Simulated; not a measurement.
**Run report: CH4F2Si, geometry relaxation (part 1 of 2)**

System: CH4F2Si.
Method: RKS PBE0-D4/def2-TZVP.

The geometry is a transition state displaced along its imaginary mode. The reaction was set up to form H2–H4 and to break Si1–H2 and C3–H4 (atoms counted from 1 in the order of the input); sticks are drawn by distance alone. Figures and captions count atoms from 1; the log counts them from 0 in places.

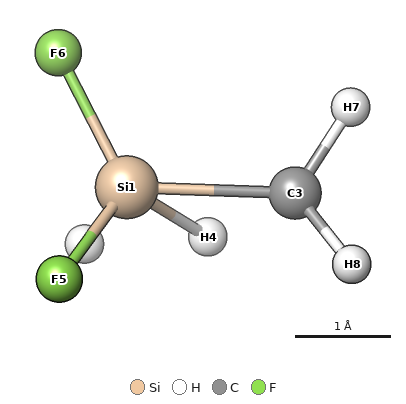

Figure 1. The structure as given in the input (ball-and-stick view, seen at a tilt; atoms are numbered from 1 in the order of the input).

## Key numbers

- outcome: converged
- total energy: −14411.0401 eV
- mean-field energy: −14410.9363 eV
- dispersion energy: −0.1039 eV
- SCF solution under orbital rotations: stable
- largest force (length of the vector) at the end: 0.004 eV/Å
- dipole moment: 2.14 D
- hardware: 2 threads of AMD EPYC, 15 GiB of memory available, shared host
- wall time: 45 s (CPU time 69 s)
- peak memory: 0.32 GiB

## The input
```yaml
crystal:
  periodic: [false, false, false]
  atoms:
    - {symbol: Si, position_ang: [-0.421475, 0.075835, 0.578458]}
    - {symbol: H, position_ang: [0.053501, -1.272739, 1.068330]}
    - {symbol: C, position_ang: [0.479902, 0.242004, -0.947136]}
    - {symbol: H, position_ang: [0.579164, -0.915883, -0.073506]}
    - {symbol: F, position_ang: [-0.035350, 1.011010, 1.803622]}
    - {symbol: F, position_ang: [-1.992766, -0.160174, 0.513513]}
    - {symbol: H, position_ang: [-0.011717, 0.101749, -1.918110]}
    - {symbol: H, position_ang: [1.348641, 0.918199, -1.025071]}
basis:
  gaussian: {orbitals: def2-TZVP}
hamiltonian: {xc: pbe0, dispersion: d4}
relax: {f_tol: 0.005, max_steps: 200}
```

Command:
```bash
dft run in.yaml --threads 2 --pin off --events-out ev --progress --plain --max-ram 4352MiB
```

## Output
```
Functional definition: PBE0
  name "PBE0"
  cite "Adamo & Barone, J. Chem. Phys. 110, 6158 (1999) doi:10.1063/1.478522"
  cite "Perdew, Burke & Ernzerhof, Phys. Rev. Lett. 77, 3865 (1996) doi:10.1103/PhysRevLett.77.3865"
  parent pbe
  parameter a = 0.25
  parameter kappa = 0.804
  parameter beta = 0.06672455060314922
  exchange = (1 - a)*pbe_x(kappa = kappa, mu = beta*pi^2/3) + a*exact_x
  correlation = pbe_c(beta = beta)
936 factors; their error is unknown
mean field evaluation 1: about -14401.1284 eV, gradient 6.0e1 eV
mean field evaluation 2: about -14395.5528 eV, gradient 7.7e1 eV
mean field evaluation 4: about -14407.8576 eV, gradient 1.9e0 eV
mean field evaluation 8: about -14407.8668 eV, gradient 2.3e-2 eV
mean field evaluation 16: about -14407.9172 eV, gradient 4.0e-5 eV
mean field -14407.91724505 eV, -529.4811927187 hartree, gradient 4.0e-5 eV, S^2 0.000000; 0 other end points of the search recorded, 0 dependent functions left out
the calculation of the forces begins
reference -14407.91727060 eV, -529.4811936574 hartree; 21, 21 occupied and 133, 133 virtual orbitals, 936 factors
relax step   1: F+E_penalty+E_count = -14408.02094685 eV  Δ(F+E_penalty+E_count) = +0.000e0 eV  max|allowed force component| = 3.774e0 eV/Å  Δτ_max = 0.0000 Å  (26 SCF iters, accepted)
these checks for a lower state are left out or cut short: starts, cluster_reference, orbital_swaps, neighbouring_geometries, increment
936 factors; their error is unknown
mean field -14408.95360237 eV, -529.5192781474 hartree, gradient 1.9e-5 eV, S^2 0.000000; 0 other end points of the search recorded, 0 dependent functions left out
[... from here on the field's lines of each further geometry are left out, up to the last ...]
relax step   2: F+E_penalty+E_count = -14409.05390871 eV  Δ(F+E_penalty+E_count) = -1.033e0 eV  max|allowed force component| = 3.508e0 eV/Å  Δτ_max = 0.1965 Å  (29 SCF iters, accepted)
relax step   3: F+E_penalty+E_count = -14409.95229108 eV  Δ(F+E_penalty+E_count) = -8.984e-1 eV  max|allowed force component| = 2.154e0 eV/Å  Δτ_max = 0.1951 Å  (28 SCF iters, accepted)
relax step   4: F+E_penalty+E_count = -14410.45777159 eV  Δ(F+E_penalty+E_count) = -5.055e-1 eV  max|allowed force component| = 1.133e0 eV/Å  Δτ_max = 0.1973 Å  (29 SCF iters, accepted)
relax step   5: F+E_penalty+E_count = -14410.78977403 eV  Δ(F+E_penalty+E_count) = -3.320e-1 eV  max|allowed force component| = 5.597e-1 eV/Å  Δτ_max = 0.1999 Å  (28 SCF iters, accepted)
relax step   6: F+E_penalty+E_count = -14410.95835883 eV  Δ(F+E_penalty+E_count) = -1.686e-1 eV  max|allowed force component| = 4.106e-1 eV/Å  Δτ_max = 0.1999 Å  (28 SCF iters, accepted)
relax step   7: F+E_penalty+E_count = -14410.94446999 eV  Δ(F+E_penalty+E_count) = +1.389e-2 eV  max|allowed force component| = 1.273e0 eV/Å  Δτ_max = 0.1737 Å  (29 SCF iters, rejected (line search))
relax step   8: F+E_penalty+E_count = -14410.98772204 eV  Δ(F+E_penalty+E_count) = -2.936e-2 eV  max|allowed force component| = 1.048e-1 eV/Å  Δτ_max = 0.0868 Å  (27 SCF iters, accepted)
relax step   9: F+E_penalty+E_count = -14410.99075373 eV  Δ(F+E_penalty+E_count) = -3.032e-3 eV  max|allowed force component| = 2.186e-2 eV/Å  Δτ_max = 0.0352 Å  (29 SCF iters, accepted)
relax step  10: F+E_penalty+E_count = -14410.99081329 eV  Δ(F+E_penalty+E_count) = -5.955e-5 eV  max|allowed force component| = 3.691e-3 eV/Å  Δτ_max = 0.0046 Å  (30 SCF iters, accepted)
relax step  11: F+E_penalty+E_count = -14410.99082139 eV  Δ(F+E_penalty+E_count) = -8.102e-6 eV  max|allowed force component| = 2.317e-3 eV/Å  Δτ_max = 0.0014 Å  (21 SCF iters, accepted)
relax step  12: F+E_penalty+E_count = -14410.99088757 eV  Δ(F+E_penalty+E_count) = -6.618e-5 eV  max|allowed force component| = 2.346e-2 eV/Å  Δτ_max = 0.0134 Å  (29 SCF iters, accepted)
relax step  13: F+E_penalty+E_count = -14410.96853270 eV  Δ(F+E_penalty+E_count) = +2.235e-2 eV  max|allowed force component| = 5.215e-1 eV/Å  Δτ_max = 0.1951 Å  (33 SCF iters, rejected (line search))
relax step  14: F+E_penalty+E_count = -14410.99134791 eV  Δ(F+E_penalty+E_count) = -4.603e-4 eV  max|allowed force component| = 2.564e-2 eV/Å  Δτ_max = 0.0275 Å  (28 SCF iters, accepted)
relax step  15: F+E_penalty+E_count = -14410.99199471 eV  Δ(F+E_penalty+E_count) = -6.468e-4 eV  max|allowed force component| = 6.122e-2 eV/Å  Δτ_max = 0.0279 Å  (30 SCF iters, accepted)
relax step  16: F+E_penalty+E_count = -14410.98425850 eV  Δ(F+E_penalty+E_count) = +7.736e-3 eV  max|allowed force component| = 4.231e-1 eV/Å  Δτ_max = 0.1465 Å  (27 SCF iters, rejected (line search))
relax step  17: F+E_penalty+E_count = -14410.99528647 eV  Δ(F+E_penalty+E_count) = -3.292e-3 eV  max|allowed force component| = 3.827e-2 eV/Å  Δτ_max = 0.0635 Å  (28 SCF iters, accepted)
relax step  18: F+E_penalty+E_count = -14410.99882078 eV  Δ(F+E_penalty+E_count) = -3.534e-3 eV  max|allowed force component| = 1.457e-1 eV/Å  Δτ_max = 0.0748 Å  (28 SCF iters, accepted)
relax step  19: F+E_penalty+E_count = -14411.00332927 eV  Δ(F+E_penalty+E_count) = -4.508e-3 eV  max|allowed force component| = 3.293e-1 eV/Å  Δτ_max = 0.1106 Å  (29 SCF iters, accepted)
relax step  20: F+E_penalty+E_count = -14411.01480524 eV  Δ(F+E_penalty+E_count) = -1.148e-2 eV  max|allowed force component| = 2.789e-1 eV/Å  Δτ_max = 0.0822 Å  (27 SCF iters, accepted)
relax step  21: F+E_penalty+E_count = -14411.02614785 eV  Δ(F+E_penalty+E_count) = -1.134e-2 eV  max|allowed force component| = 2.158e-1 eV/Å  Δτ_max = 0.1834 Å  (27 SCF iters, accepted)
relax step  22: F+E_penalty+E_count = -14411.02482949 eV  Δ(F+E_penalty+E_count) = +1.318e-3 eV  max|allowed force component| = 3.075e-1 eV/Å  Δτ_max = 0.0950 Å  (29 SCF iters, rejected (line search))
relax step  23: F+E_penalty+E_count = -14411.03762226 eV  Δ(F+E_penalty+E_count) = -1.147e-2 eV  max|allowed force component| = 8.971e-2 eV/Å  Δτ_max = 0.0455 Å  (29 SCF iters, accepted)
relax step  24: F+E_penalty+E_count = -14411.03739555 eV  Δ(F+E_penalty+E_count) = +2.267e-4 eV  max|allowed force component| = 2.044e-1 eV/Å  Δτ_max = 0.0976 Å  (27 SCF iters, rejected (line search))
relax step  25: F+E_penalty+E_count = -14411.03901880 eV  Δ(F+E_penalty+E_count) = -1.397e-3 eV  max|allowed force component| = 1.390e-1 eV/Å  Δτ_max = 0.0488 Å  (29 SCF iters, accepted)
relax step  26: F+E_penalty+E_count = -14411.04002953 eV  Δ(F+E_penalty+E_count) = -1.011e-3 eV  max|allowed force component| = 3.899e-2 eV/Å  Δτ_max = 0.0396 Å  (28 SCF iters, accepted)
relax step  27: F+E_penalty+E_count = -14411.04010320 eV  Δ(F+E_penalty+E_count) = -7.367e-5 eV  max|allowed force component| = 9.750e-3 eV/Å  Δτ_max = 0.0081 Å  (30 SCF iters, accepted)
the calculation of the forces begins
reference -14410.93627570 eV, -529.5921400484 hartree; 21, 21 occupied and 133, 133 virtual orbitals, 936 factors
relax step  28: F+E_penalty+E_count = -14411.04011142 eV  Δ(F+E_penalty+E_count) = -8.223e-6 eV  max|allowed force component| = 3.132e-3 eV/Å  Δτ_max = 0.0018 Å  (21 SCF iters, accepted)
936 factors; their error is unknown
mean field evaluation 224: about -14410.9363 eV, gradient 4.3e-5 eV
```

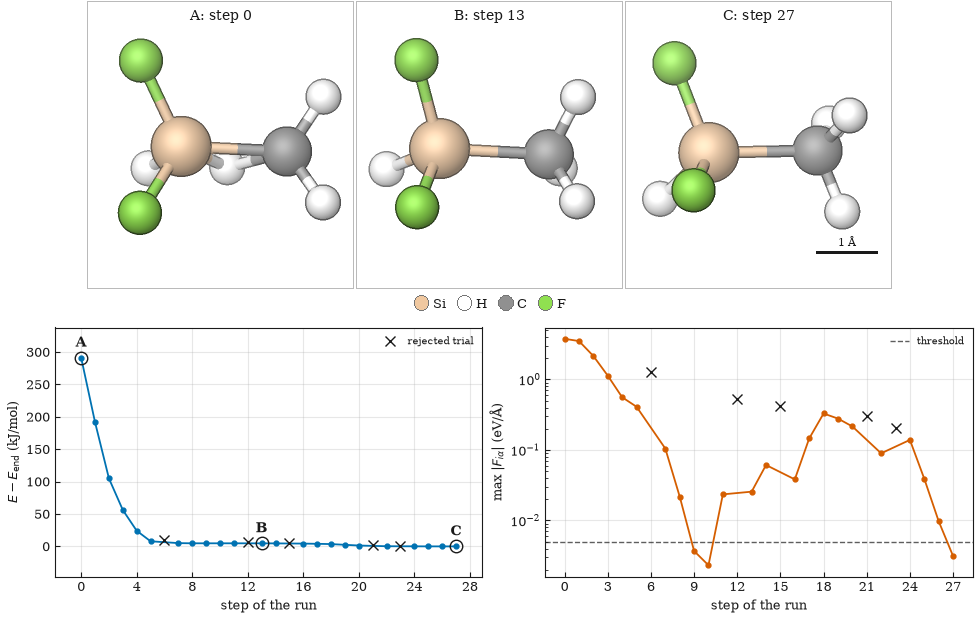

Figure 2. Frames of the relaxation (ball-and-stick view, seen at a tilt) above the curves, on which the letters mark them (the first geometry is step 0 here and step 1 in the log).

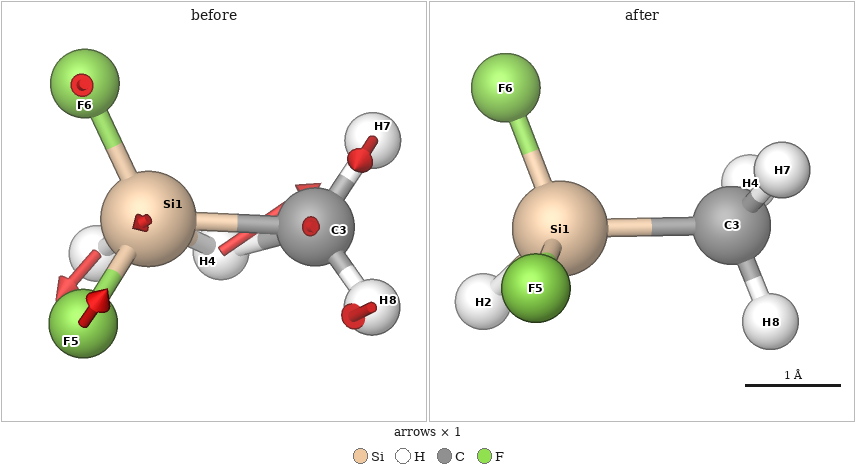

Figure 3. Before (left) and after (right) the relaxation, at one scale (ball-and-stick view, seen at a tilt). The red arrows give the displacements, at true length. The largest move after the best rigid fit is that of H4, 1.29 Å. By element the largest moves are H 1.29 Å, F 0.61 Å, Si 0.23 Å, C 0.23 Å. Distances before and after: Si1–H4 1.552 → 2.448 Å, C3–H4 1.454 → 1.093 Å, Si1–C3 1.780 → 1.840 Å, Si1–H2 1.511 → 1.477 Å. New bonds form: C3–H4 (1.45 → 1.09 Å). Bonds break: Si1–H4 (1.55 → 2.45 Å). Among the angles that change: Si1–C3–H4 56.3° → 110.6°, H2–Si1–C3 101.7° → 114.9°, Si1–C3–H7 121.3° → 110.7°. Over 27 geometry steps the energy falls by 291.3 kJ/mol. The largest force component goes from 3.8 to 0.0031 eV/Å. The line search rejected the trial steps at points 6, 12, 15, 21, 23 (counted from 0) and went back. (Atoms are counted from 1 in the order of the input.)

```
mean field -14410.93625021 eV, -529.5921391116 hartree, gradient 2.6e-5 eV, S^2 0.000000; 1 other end points of the search recorded, 0 dependent functions left out
the calculation of the forces begins
reference -14410.93627570 eV, -529.5921400484 hartree; 21, 21 occupied and 133, 133 virtual orbitals, 936 factors
Total energy: -14411.04013691 eV, -529.5959568776 hartree
Atom 0 at    -0.422714    -0.074637     0.736087 Å, force    -0.001773     0.003132    -0.000861 eV/Å
Atom 1 at     0.120523    -1.034056     1.719048 Å, force    -0.000042     0.000083    -0.000092 eV/Å
Atom 2 at     0.528122     0.046379    -0.834298 Å, force     0.001092    -0.000728     0.000084 eV/Å
Atom 3 at     0.559089    -0.921999    -1.339645 Å, force     0.000203     0.002879     0.000714 eV/Å
Atom 4 at    -0.485759     1.350935     1.439236 Å, force    -0.000243    -0.002965    -0.000750 eV/Å
Atom 5 at    -1.923646    -0.501051     0.426354 Å, force     0.002132     0.000557     0.000733 eV/Å
Atom 6 at     0.068804     0.772184    -1.509558 Å, force     0.001348    -0.002031     0.001561 eV/Å
Atom 7 at     1.555481     0.362245    -0.637123 Å, force    -0.002717    -0.000927    -0.001390 eV/Å
Dipole moment:     0.351133    -0.144400    -0.234484 e Å
```

## Trajectory as extended XYZ (Å, eV, eV/Å), 28 frames, from step=1 to step=28
```
8
Properties=species:S:1:pos:R:3:forces:R:3 step=1 energy=-14408.02095
Si   -0.4215    0.0758    0.5785   -1.5562   0.9924   1.3771
H     0.0535   -1.2727    1.0683   -0.3506  -0.1759   0.7188
C     0.4799    0.2420   -0.9471   -0.1431  -0.8862   1.2425
H     0.5792   -0.9159   -0.0735    2.1357   0.6882  -3.7739
F    -0.0353    1.0110    1.8036   -0.1065   0.1516  -0.2861
F    -1.9928   -0.1602    0.5135    0.1474   0.3082  -0.1304
H    -0.0117    0.1017   -1.9181    0.1020  -0.3934   0.4865
H     1.3486    0.9182   -1.0251   -0.2286  -0.6851   0.3656
8
Properties=species:S:1:pos:R:3:forces:R:3 step=2 energy=-14409.05391
Si   -0.4330    0.0665    0.6035   -1.0910  -0.3787   1.9251
H     0.0232   -1.2828    1.1255   -0.4122   0.2888   0.3993
C     0.4593    0.2459   -0.9204    0.4649  -1.8244   1.0301
H     0.6679   -0.8698   -0.2427    1.3374   1.6945  -3.5078
F    -0.0479    1.0315    1.8030   -0.1276   0.3539  -0.2394
F    -2.0049   -0.1394    0.5128   -0.0259   0.4166  -0.1812
H    -0.0140    0.0689   -1.8885    0.0149  -0.1982   0.3242
H     1.3493    0.8793   -0.9931   -0.1605  -0.3526   0.2497
8
Properties=species:S:1:pos:R:3:forces:R:3 step=3 energy=-14409.95229
Si   -0.4446    0.0462    0.6383   -0.9129  -0.4725   1.7668
H    -0.0007   -1.2850    1.1654   -0.3096   0.2444   0.2748
C     0.4568    0.2089   -0.8842    0.6533  -0.6423  -0.3429
H     0.7348   -0.7936   -0.4094    1.2347   0.3274  -2.1542
F    -0.0590    1.0532    1.8017   -0.1732   0.3514  -0.1561
F    -2.0178   -0.1180    0.5107   -0.0896   0.4031  -0.1035
H    -0.0193    0.0387   -1.8609    0.0581   0.0630   0.5166
H     1.3497    0.8495   -0.9616   -0.4609  -0.2745   0.1984
8
Properties=species:S:1:pos:R:3:forces:R:3 step=4 energy=-14410.45777
Si   -0.4528    0.0147    0.6782   -0.6081   0.0961   0.8157
H    -0.0337   -1.2805    1.2137   -0.1200  -0.2465   0.4178
C     0.4648    0.1685   -0.8598    0.0207   0.1385  -0.1527
H     0.8447   -0.7954   -0.5733    1.1334  -0.9595  -0.8598
F    -0.0749    1.0859    1.7890   -0.1949   0.1747  -0.1195
F    -2.0290   -0.0816    0.5015   -0.0042   0.2898   0.0087
H    -0.0245    0.0515   -1.8117   -0.3968   0.0918  -0.2378
H     1.3053    0.8369   -0.9374    0.1699   0.4151   0.1277
8
Properties=species:S:1:pos:R:3:forces:R:3 step=5 energy=-14410.78977
Si   -0.4509   -0.0176    0.7033   -0.3142  -0.0572   0.5380
H    -0.0505   -1.3288    1.2858   -0.3122   0.2349   0.2627
C     0.4858    0.1141   -0.8427    0.1397  -0.0097  -0.2043
H     0.9711   -0.8481   -0.7190    0.5597  -0.3457  -0.5493
F    -0.1014    1.1377    1.7451   -0.1245  -0.1426  -0.1220
F    -2.0290   -0.0143    0.4760    0.1970   0.0497   0.0923
H    -0.0865    0.0823   -1.7664   -0.0884   0.1252  -0.0193
H     1.2614    0.8748   -0.8821   -0.0571   0.1454   0.0018
8
Properties=species:S:1:pos:R:3:forces:R:3 step=6 energy=-14410.95836
Si   -0.4300   -0.0684    0.7175   -0.3388   0.4106   0.1401
H    -0.1615   -1.3150    1.4412    0.0154  -0.1663   0.1300
C     0.5136    0.0764   -0.8514    0.0067  -0.1676   0.1425
H     1.0830   -0.8526   -0.8845    0.2302  -0.0641  -0.2999
F    -0.0851    1.1374    1.7038   -0.0403  -0.1078  -0.0907
F    -2.0006   -0.0069    0.4438    0.1399   0.0019   0.0318
H    -0.1348    0.1173   -1.7281    0.0562   0.0812   0.0157
H     1.2153    0.9118   -0.8423   -0.0693   0.0120  -0.0695
```
